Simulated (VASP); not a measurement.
# Band structure of YB₆, by element

YB₆ in the cubic space group Pm3̄m; a = 4.090 Å. Calculated in VASP with the LDA functional (7 × 7 × 7 k-points). The size of the dots shows how much of each state lies on each element, as shares of the weight projected on atoms.

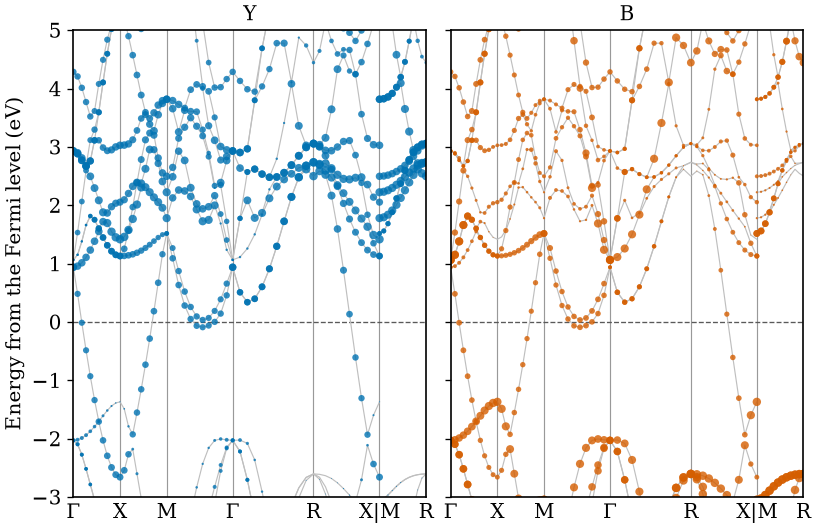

Within 0.3 eV of the Fermi level the states on these lines have 57 % of their weight on Y and 43 % on B.

Run time: 8.8 s on 8 MPI ranks of Intel Xeon 6975P-C (Granite Rapids), shared host (VASP, SCF and bands, LDA, YB6, 7 atoms, k-mesh 7×7×7, cutoff 420 eV).
